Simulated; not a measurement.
# ScAl: a trial structure relaxed

The task: take a trial cell of ScAl to zero force and stress.

Computed with an electronic-structure code (DFT PBE, scalar-relativistic, plane waves, PAW, unless a step's input says otherwise).

### Step 1. The starting structure

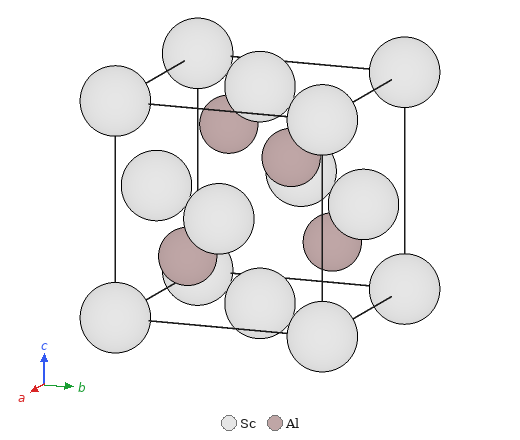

The starting structure, seen slightly off an axis (scandium white, aluminium light grey). Atoms on the faces are drawn again on the opposite ones. The cell drawn here is the conventional one.

Coordinates:

```
CELL_PARAMETERS angstrom
0.00000 2.67991 2.67991
2.67991 0.00000 2.67991
2.67991 2.67991 0.00000
ATOMIC_POSITIONS crystal
Sc 0.00000 0.00000 0.00000
Al 0.25000 0.25000 0.25000
```

The cell is invented: species swapped into a database cell of InP (F-43m, No. 216), with Sc on the In sites and Al on the P sites. Its size is a rough estimate.

### Step 2. The guess as it stands, on a coarse mesh

input.yaml

```yaml
crystal:
  lattice:
    - [0.0, 2.67991319, 2.67991319]
    - [2.67991319, 0.0, 2.67991319]
    - [2.67991319, 2.67991319, 0.0]
  atoms:
    - { symbol: Sc, position: [0.0, 0.0, 0.0] }
    - { symbol: Al, position: [0.25, 0.25, 0.25] }
basis:
  ecutwfc: 420
kpoints:
  mp_grid: { grid: [6, 6, 6] }
hamiltonian:
  xc: pbe
scf:
  occupations: { method: gaussian, width: 0.1 }
  lower_state_search: "off"
output:
  forces: true
  stress: true
  eigenvalues: true
```

Started as:

```sh
dft run input.yaml --threads 1 --pin off --max-ram 2560MiB --backend cpu --events-out ev --progress --plain --runs-dir out
```

The log of the run, cut to the lines that bear on the results:

```text
Warning: RAYON_NUM_THREADS=1 ignored (pool sized by the plan → 1); use --threads N
[...]
Pseudopotentials: kind: paw
Pseudopotential: Sc, paw, valence charge 11, recommended cutoff 420 eV (normal), Sc.paw
Pseudopotential: Al, paw, valence charge 3, recommended cutoff 420 eV (normal), Al.paw
Functional definition: PBE
[...]
Crystal: 2 atoms, lattice volume = 38.494 Å³
Basis set: ecut = 420 eV, 749 PW (Γ), exchange–correlation on 54×54×54 points (8 copies of the dense FFT grid, shifted against one another)
Bands: 11, of which v1, the nominal top of the filled ones, is band 7 counted from 1 (6 counted from 0)
Symmetry: 24 space group operations
Space group: F-43m (ITA 216), of the structure as read, at distance tolerance 3.4e-5 Å
[...]
SCF converged after 6 iterations
Free energy (F): -2669.017533 eV
[...]
E sigma→0 (E₀):  -2669.010106 eV
Entropy (-TS):   -0.014854 eV (-7.427 meV/atom)
Fermi energy:    8.695606 eV
[...]
--- Forces (eV/Å), atoms counted from 1 ---
  atom   1  Sc     0.00000000    -0.00000000     0.00000000
  atom   2  Al     0.00000000    -0.00000000     0.00000000
[...]
--- Stress (GPa, compression-positive) ---
       35.641520      -0.000000       0.000000
        0.000000      35.641520      -0.000000
        0.000000      -0.000000      35.641520
  P = ⅓ Tr σ = 35.6415 GPa (356.415 kbar)
--- Band table (eV; the first three rows and the last of 16) ---
  k-point 0: bands = ["-39.9384", "-18.7038", "-18.7038", "-18.7038", "1.2638", "8.4408", "8.4408", "8.4408", "10.6437", "10.6437", "16.8592"]
[...]
```

It took 1.5 s on 1 thread of Intel Xeon Platinum 8259CL at 2.50GHz (Skylake/Cascade Lake), shared host; peak memory 0.34 GiB.

The probe gives pressure 35.6 GPa, largest force 0.00 eV/Å, gap on this mesh none (metal). A guess like this is first relaxed loosely on the coarse mesh.

(Continued in part 2 of 3.)
